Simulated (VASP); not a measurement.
# SiN: pressure against volume scale, fitted and tested on a withheld row

System: SiN, 2 Si and 2 N in the cell, space group P6_3/mmc. It takes the structure of a Materials Project entry for ZrN (space group 164 there), with some of its atoms replaced by other elements, volume scaled by an estimate. From the study “SiN: structure and properties in VASP”.

Method: LDA; plane waves and PAW (Si, N); invented cell (VASP 6.6.1). Settings shared by all rows: PAW datasets (Si, N), PAW release LDA 64, 11×11×5 k-mesh, ENCUT 520 eV, ISMEAR 0, SIGMA 0.05 eV. The other levels ran on the cell relaxed with LDA, and without spin-orbit coupling unless named. All values are for a static lattice at zero temperature.

The table, with one value held back:

| volume scale | pressure (GPa) |
| --- | --- |
| 0.94 | 13.55 |
| 0.96 | 8.53 |
| 0.98 | 4.06 |
| 1 | ? |
| 1.02 | -4.24 |
| 1.04 | -8.02 |
| 1.06 | -11.21 |

**Question.** Fit the rows given and predict the pressure at volume scale = 1.

**Law.** The bulk modulus is B = −dP/d ln V, and it changes with volume, so the pressure is fitted as a parabola in u = ln(V/1). In symbols, P = c0 + c1 u + c2 u², with pressure in GPa.

**Fit.** Least squares on 6 rows gives c0 = -0.29974, c1 = -205.55 and c2 = 295.287.

| volume scale | u | computed | fit | computed − fit |
| --- | --- | --- | --- | --- |
| 0.94 | -0.061875 | 13.55 | 13.549 | 0.001 |
| 0.96 | -0.040822 | 8.53 | 8.583 | -0.053 |
| 0.98 | -0.020203 | 4.06 | 3.973 | 0.087 |
| 1.02 | 0.019803 | -4.24 | -4.254 | 0.014 |
| 1.04 | 0.039221 | -8.02 | -7.907 | -0.113 |
| 1.06 | 0.058269 | -11.21 | -11.274 | 0.064 |

At V = 1, where u = 0, the slope gives B = −dP/d ln V = 206 GPa. The fit crosses zero pressure at u = -0.00146, V = 0.9985.

Shape and fractional positions are held, so this modulus can lie above that of a cell free to relax.

**Prediction.** At volume scale = 1, u = 0, so the law predicts -0.300 GPa. The computed value is -0.11 GPa, 0.190 above the prediction. The row lies between fitted rows, so this is an interpolation. The miss is 2.8 times the rms residual of the fit, 0.068.

So the prediction fails: the law follows the fitted rows but not this one.

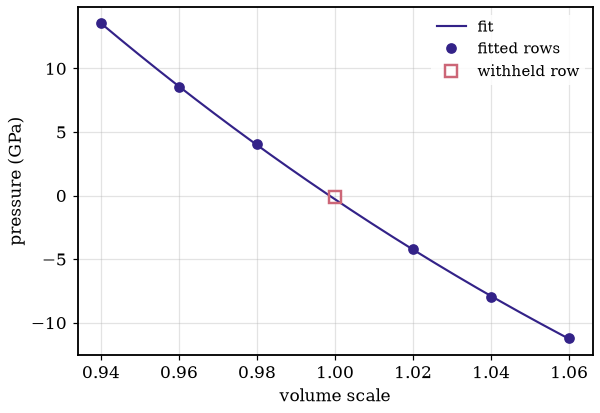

The rows, the fitted law and the withheld row.

Measured cost of this study's runs, whether or not they are used above (VASP, SCF, LDA, SiN, 4 atoms, k-mesh 11×11×5, cutoff 520 eV): 6 runs, 4.4 to 6.4 s each, on 2 MPI ranks of Intel Xeon 6975P-C (Granite Rapids), shared host.

[Hosts, paths, dates, database ids (printed as entryN), source tags and the programs' standing remarks are cut or masked in the printed files.]

[A measured line is paired with the nearest computed mode of its activity, which favours agreement.]

[In band tables of VASP the shares of atoms and orbitals are scaled to a sum of 1 inside the atoms' spheres.]
